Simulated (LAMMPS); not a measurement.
Geometry relaxation of SiO2 (part 1 of 2)

SiO2 (9 atoms in the cell), computed with classical potential SiO.tersoff (style tersoff) (LAMMPS 22 Jul 2025 update 4).

The structure derives from an entry of the Crystallography Open Database. The geometry comes from this level: r2SCAN.

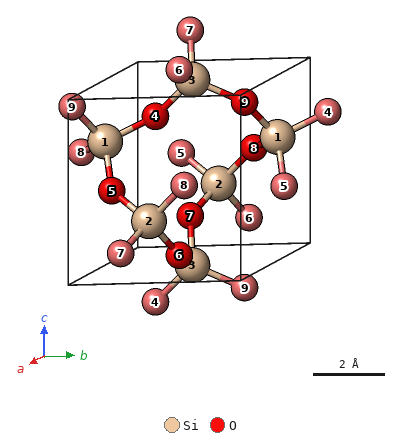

Fig. 1: The starting structure (ball-and-stick view of the cell of the calculation, seen slightly off an axis; neighbours outside the cell are drawn fainter; atoms are numbered from 1 in the order of the input). Near neighbours in the crystal (not all of them lie inside the picture): Si has 4 O at 1.61 to 1.62 Å; O has 2 Si at 1.61 to 1.62 Å.

### Input file
```
units metal
boundary p p p
atom_style atomic
read_data data.lmp
pair_style tersoff
pair_coeff * * SiO.tersoff Si O
thermo_style custom step pe press pxx pyy pzz pyz pxz pxy vol fmax
thermo_modify format float %.8f
dump 1 all custom 10 dump.lmp id type x y z fx fy fz
dump_modify 1 sort id format float %.8f
thermo 10
fix 1 all box/relax tri 0.0 vmax 0.001
min_style cg
minimize 0.0 1.0e-6 400 4000
minimize 0.0 1.0e-6 400 4000
unfix 1
undump 1
write_dump all custom end.lmp id type x y z modify sort id format float %.8f
run 0
```

### File data.lmp
```
crystal

9 atoms
2 atom types

0.0 4.91969665 xlo xhi
0.0 4.26058228 ylo yhi
0.0 5.41535737 zlo zhi
-2.45984832 -0.00000000 -0.00000000 xy xz yz

Masses

1 28.0850
2 15.9990

Atoms

1 1 -0.15302051 4.26058228 3.61023825
2 1 3.76628274 1.99777149 1.80511912
3 1 1.30643442 2.26281079 0.00000000
4 2 1.37039430 1.14675073 4.24808810
5 2 3.24138424 0.61342091 2.44296897
6 2 2.76776644 2.50041064 0.63784985
7 2 0.30791811 1.76017164 1.16726928
8 2 -1.08945403 3.11383155 2.97238840
9 2 0.78153591 3.64716137 4.77750752
```

Command:
```bash
lmp -in in.lmp -log none -nocite
```

### What the program printed
```
using 1 OpenMP thread(s) per MPI task
Reading data file ...
  triclinic box = (0 0 0) to (4.9196966 4.2605823 5.4153574) with tilt (-2.4598483 -0 -0)
WARNING: Triclinic box skew is large. LAMMPS will run inefficiently. (src/src/domain.cpp:221)
  1 by 1 by 1 MPI processor grid
  reading atoms ...
  9 atoms
  read_data CPU = 0.000 seconds
Neighbor list info ...
  max neighbors/atom: 2000, page size: 100000
  master list distance cutoff = 4.8
  ghost atom cutoff = 4.8
  binsize = 2.4, bins = 4 2 3
  1 neighbor lists, perpetual/occasional/extra = 1 0 0
  (1) pair tersoff, perpetual
      attributes: full, newton on
      pair build: full/bin/atomonly
      stencil: full/bin/3d
      bin: standard
Setting up cg style minimization ...
  Unit style    : metal
  Current step  : 0
WARNING: Energy due to 6 extra global DOFs will be included in minimizer energies
 (src/src/min.cpp:222)
Per MPI rank memory allocation (min/avg/max) = 4.202 | 4.202 | 4.202 Mbytes
   Step         PotEng         Press           Pxx            Pyy            Pzz            Pyz            Pxz            Pxy           Volume          Fmax
         0  -60.05097676 78390.33731392 81441.92433073 81441.91857325 72287.16903778 0.00136450 0.00682061 -0.00593648 113.51007313 0.14767252
        10  -60.15794495 26861.97369704 29389.47615115 29422.52288938 21773.92205060 -4.71322975 812.59416476 -5370.99975265 116.76521376 0.39444400
        20  -60.21118679 1111.57458237 1976.20385539 1973.94482231 -615.42493059 0.10343789 -46.75610550 -1298.26259256 119.24894127 0.37944698
        30  -60.25742808 5385.83630923 5360.51354030 5360.22499349 5436.77039388 0.04541791 -290.12162781 973.28783566 120.76886147 0.09426051
        40  -60.27724222 1230.04171226 1508.63089420 1462.51328442 718.98095816 16.53003577 128.72899542 333.89444555 122.56314493 0.03623460
        50  -60.28023177 1435.75158091 1831.08728989 1212.82403397 1263.34341887 70.24535927 480.78680737 -882.76577948 123.01334803 0.05117370
        60  -60.28104930 466.68857370 -190.36639338 1196.74752281 393.68459167 115.65540004 313.20112294 -603.80116814 123.31343214 0.02824567
        70  -60.28135629 -401.63125274 -439.99897846 -330.35872745 -434.53605229 -6.61726505 -374.27025833 621.57136249 123.58352732 0.03275535
        80  -60.28140224 -7.94320893 1.91057066 -21.17886478 -4.56133266 -1.63240995 17.80217217 -32.95915795 123.61572741 0.00122902
        90  -60.28140342 -0.37590914 -12.98649327 11.63810632 0.22065953 2.10897841 -8.25964195 11.41113265 123.62898328 0.00067317
       100  -60.28140358 0.72753163 0.69696528 -0.83336017 2.31898977 -0.14042849 2.89757483 -5.04080556 123.63067085 0.00022493
       110  -60.28140369 -0.78461529 -1.38234610 -0.21946011 -0.75203965 0.09378386 -2.19536460 3.78281291 123.63571929 0.00016218
       120  -60.28140369 -0.29728614 0.85849012 -1.79742878 0.04708023 -0.24418897 1.74186392 -2.96887650 123.63607209 0.00010120
       130  -60.28140370 -0.04542622 -1.62904068 1.43491624 0.05784577 0.28225407 -0.65960382 0.62749368 123.63651978 0.00006581
       140  -60.28140370 0.02785615 0.13982103 -0.13276673 0.07651414 -0.02589813 -0.12441363 0.21867583 123.63709514 0.00001350
       150  -60.28140370 0.00889707 -0.07133615 0.06535262 0.03267474 0.01253875 0.07050422 -0.16559156 123.63714623 0.00000526
       160  -60.28140370 0.00083381 -0.00581644 0.01092131 -0.00260344 0.00199606 -0.05117806 0.11978500 123.63714705 0.00000488
       170  -60.28140370 -0.15051800 -0.18189470 -0.06960641 -0.20005289 0.00839302 0.01893766 -0.12151701 123.63715315 0.00000527
       180  -60.28140370 0.00538085 0.00726047 0.00286044 0.00602163 -0.00026415 -0.00102489 0.00683444 123.63714487 0.00000032
       181  -60.28140370 -0.00120242 0.00567514 -0.00812742 -0.00115499 -0.00111722 0.00321897 -0.00078772 123.63714555 0.00000022
Loop time of 0.00444958 on 1 procs for 181 steps with 9 atoms

100.0% CPU use with 1 MPI tasks x 1 OpenMP threads

Minimization stats:
  Stopping criterion = force tolerance
  Energy initial, next-to-last, final =
     -60.0509767586034   -60.281403697593  -60.2814036975931
  Force two-norm initial, final = 9.6462052 9.933561e-07
  Force max component initial, final = 5.7699503 6.071477e-07
  Final line search alpha, max atom move = 1 6.071477e-07
  Iterations, force evaluations = 181 321

MPI task timing breakdown:
Section |  min time  |  avg time  |  max time  |%varavg| %total
---------------------------------------------------------------
Pair    | 0.0023961  | 0.0023961  | 0.0023961  |   0.0 | 53.85
Neigh   | 0          | 0          | 0          |   0.0 |  0.00
Comm    | 0.00025703 | 0.00025703 | 0.00025703 |   0.0 |  5.78
Output  | 0.00042519 | 0.00042519 | 0.00042519 |   0.0 |  9.56
Modify  | 0          | 0          | 0          |   0.0 |  0.00
Other   |            | 0.001371   |            |       | 30.82

Nlocal:              9 ave           9 max           9 min
Histogram: 1 0 0 0 0 0 0 0 0 0
Nghost:            243 ave         243 max         243 min
Histogram: 1 0 0 0 0 0 0 0 0 0
Neighs:              0 ave           0 max           0 min
Histogram: 1 0 0 0 0 0 0 0 0 0
FullNghs:          324 ave         324 max         324 min
Histogram: 1 0 0 0 0 0 0 0 0 0

Total # of neighbors = 324
Ave neighs/atom = 36
Neighbor list builds = 0
Dangerous builds = 0
Setting up cg style minimization ...
  Unit style    : metal
  Current step  : 181
WARNING: Energy due to 6 extra global DOFs will be included in minimizer energies
 (src/src/min.cpp:222)
Per MPI rank memory allocation (min/avg/max) = 5.453 | 5.453 | 5.453 Mbytes
   Step         PotEng         Press           Pxx            Pyy            Pzz            Pyz            Pxz            Pxy           Volume          Fmax
       181  -60.28140370 -0.00120242 0.00567514 -0.00812742 -0.00115499 -0.00111722 0.00321897 -0.00078772 123.63714555 0.00000022
       182  -60.28140370 0.00141386 0.00020194 0.00260362 0.00143603 0.00035672 0.00178963 -0.00146322 123.63714536 0.00000018
Loop time of 5.7408e-05 on 1 procs for 1 steps with 9 atoms

99.3% CPU use with 1 MPI tasks x 1 OpenMP threads

Minimization stats:
  Stopping criterion = force tolerance
  Energy initial, next-to-last, final =
     -60.2814036975932  -60.2814036975932   -60.281403697593
  Force two-norm initial, final = 1.013775e-06 4.7797177e-07
  Force max component initial, final = 6.2717849e-07 2.0091655e-07
  Final line search alpha, max atom move = 1 2.0091655e-07
  Iterations, force evaluations = 1 2

MPI task timing breakdown:
Section |  min time  |  avg time  |  max time  |%varavg| %total
---------------------------------------------------------------
Pair    | 2.4188e-05 | 2.4188e-05 | 2.4188e-05 |   0.0 | 42.13
Neigh   | 0          | 0          | 0          |   0.0 |  0.00
Comm    | 2.513e-06  | 2.513e-06  | 2.513e-06  |   0.0 |  4.38
Output  | 0          | 0          | 0          |   0.0 |  0.00
Modify  | 0          | 0          | 0          |   0.0 |  0.00
Other   |            | 3.071e-05  |            |       | 53.49

Nlocal:              9 ave           9 max           9 min
Histogram: 1 0 0 0 0 0 0 0 0 0
Nghost:            225 ave         225 max         225 min
Histogram: 1 0 0 0 0 0 0 0 0 0
Neighs:              0 ave           0 max           0 min
Histogram: 1 0 0 0 0 0 0 0 0 0
FullNghs:          300 ave         300 max         300 min
Histogram: 1 0 0 0 0 0 0 0 0 0

Total # of neighbors = 300
Ave neighs/atom = 33.333333
Neighbor list builds = 0
Dangerous builds = 0
WARNING: No fixes with time integration, atoms won't move
Setting up Verlet run ...
  Unit style    : metal
  Current step  : 182
  Time step     : 0.001
Per MPI rank memory allocation (min/avg/max) = 3.077 | 3.077 | 3.077 Mbytes
   Step         PotEng         Press           Pxx            Pyy            Pzz            Pyz            Pxz            Pxy           Volume          Fmax
       182  -60.28140370 0.00141386 0.00020194 0.00260362 0.00143603 0.00035672 0.00178963 -0.00146322 123.63714536 0.00000018
Loop time of 9.32e-07 on 1 procs for 0 steps with 9 atoms

107.3% CPU use with 1 MPI tasks x 1 OpenMP threads

MPI task timing breakdown:
Section |  min time  |  avg time  |  max time  |%varavg| %total
---------------------------------------------------------------
Pair    | 0          | 0          | 0          |   0.0 |  0.00
Neigh   | 0          | 0          | 0          |   0.0 |  0.00
Comm    | 0          | 0          | 0          |   0.0 |  0.00
Output  | 0          | 0          | 0          |   0.0 |  0.00
Modify  | 0          | 0          | 0          |   0.0 |  0.00
Other   |            | 9.32e-07   |            |       |100.00

Nlocal:              9 ave           9 max           9 min
Histogram: 1 0 0 0 0 0 0 0 0 0
Nghost:            225 ave         225 max         225 min
Histogram: 1 0 0 0 0 0 0 0 0 0
Neighs:              0 ave           0 max           0 min
Histogram: 1 0 0 0 0 0 0 0 0 0
FullNghs:          300 ave         300 max         300 min
Histogram: 1 0 0 0 0 0 0 0 0 0

Total # of neighbors = 300
Ave neighs/atom = 33.333333
Neighbor list builds = 0
Dangerous builds = 0
```

### Trajectory as extended XYZ (Å, eV, eV/Å), 21 frames, from step=0 to step=182
```
9
Lattice="4.9197 0.0000 0.0000 -2.4598 4.2606 0.0000 0.0000 0.0000 5.4154" Properties=species:S:1:pos:R:3:forces:R:3 step=0 energy=-60.05098 pressure_GPa=7.84
Si    2.3068    0.0000    3.6102   -0.1338   0.0000   0.0000
Si    3.7663    1.9978    1.8051    0.0669  -0.1159   0.0000
Si    1.3064    2.2628    0.0000    0.0669   0.1159   0.0000
O     1.3704    1.1468    4.2481    0.0571   0.1376   0.0908
O     3.2414    0.6134    2.4430   -0.1477  -0.0194   0.0908
O     2.7678    2.5004    0.6379    0.0906  -0.1182   0.0908
O     0.3079    1.7602    1.1673    0.0906   0.1182  -0.0908
O    -1.0895    3.1138    2.9724    0.0571  -0.1376  -0.0908
O     0.7815    3.6472    4.7775   -0.1477   0.0194  -0.0908
9
Lattice="4.9689 0.0000 0.0000 -2.4633 4.3032 0.0000 0.0004 -0.0000 5.4609" Properties=species:S:1:pos:R:3:forces:R:3 step=10 energy=-60.15794 pressure_GPa=2.69
Si    2.3052   -0.0214    3.6176   -0.1672  -0.0790  -0.1488
Si    3.7896    1.9960    1.7976    0.0630  -0.1893   0.0747
Si    1.3064    2.2644   -0.0227    0.1041   0.1002   0.0741
O     1.3660    1.1373    4.2615    0.2935   0.1609   0.2640
O     3.2519    0.5986    2.4412   -0.2438   0.2727   0.2300
O     2.7832    2.5035    0.6208   -0.1590  -0.3486   0.1955
O     0.2953    1.7571    1.1538   -0.0266   0.3389  -0.2638
O    -1.1086    3.1235    2.9742    0.3944  -0.0235  -0.1963
O     0.7827    3.6620    4.7945   -0.2584  -0.2323  -0.2293
9
Lattice="5.0160 0.0000 0.0000 -2.4944 4.3440 0.0000 0.0026 -0.0000 5.4728" Properties=species:S:1:pos:R:3:forces:R:3 step=20 energy=-60.21119 pressure_GPa=0.11
Si    2.3015   -0.0424    3.6181   -0.1206   0.0141   0.0025
Si    3.8008    1.9914    1.7964    0.0626  -0.0947  -0.0014
Si    1.2933    2.2687   -0.0279    0.0581   0.1142  -0.0013
O     1.3641    1.1294    4.2705    0.3794   0.0130   0.2041
O     3.2540    0.5919    2.4459   -0.1936   0.3134   0.2046
O     2.7775    2.4981    0.6217   -0.1655  -0.3434   0.2280
O     0.2687    1.7619    1.1450   -0.1792   0.3258  -0.1965
O    -1.1371    3.1325    2.9695    0.3724  -0.0227  -0.2201
O     0.7562    3.6690    4.7934   -0.2137  -0.3196  -0.2201
9
Lattice="5.0475 0.0000 0.0000 -2.5239 4.3713 0.0000 0.0006 -0.0000 5.4735" Properties=species:S:1:pos:R:3:forces:R:3 step=30 energy=-60.25743 pressure_GPa=0.54
Si    2.2984   -0.0553    3.6190    0.0536   0.0216   0.0427
Si    3.8029    1.9900    1.7959   -0.0225   0.0605  -0.0214
Si    1.2788    2.2704   -0.0286   -0.0310  -0.0322  -0.0214
O     1.3766    1.1205    4.2853    0.0691  -0.0753   0.0373
O     3.2464    0.6042    2.4607    0.0206   0.0696   0.0490
O     2.7573    2.4807    0.6367   -0.0584  -0.0192   0.0587
O     0.2343    1.7792    1.1302   -0.0943   0.0196  -0.0379
O    -1.1470    3.1411    2.9543    0.0408   0.0374  -0.0594
O     0.7218    3.6563    4.7788    0.0220  -0.0820  -0.0476
9
Lattice="5.0686 0.0000 0.0000 -2.5352 4.3896 0.0000 -0.0009 -0.0000 5.5087" Properties=species:S:1:pos:R:3:forces:R:3 step=40 energy=-60.27724 pressure_GPa=0.12
Si    2.3205   -0.0645    3.6258    0.0252   0.0114   0.0061
Si    3.7957    2.0100    1.7896   -0.0093   0.0274  -0.0064
Si    1.2615    2.2504   -0.0466   -0.0180  -0.0155  -0.0073
O     1.3858    1.0892    4.3150    0.0053  -0.0362   0.0188
O     3.2644    0.6242    2.4791    0.0217   0.0125   0.0262
O     2.7275    2.4828    0.6425   -0.0160   0.0128   0.0306
O     0.1934    1.7775    1.1002   -0.0334  -0.0135  -0.0182
O    -1.1487    3.1718    2.9364   -0.0028   0.0209  -0.0291
O     0.7285    3.6364    4.7729    0.0274  -0.0199  -0.0207
```

Time and hardware: the LAMMPS run behind this (9 atoms in its input) took 0.11 s of wall time on one thread of Arm Neoverse V2. The machine was shared with other jobs.
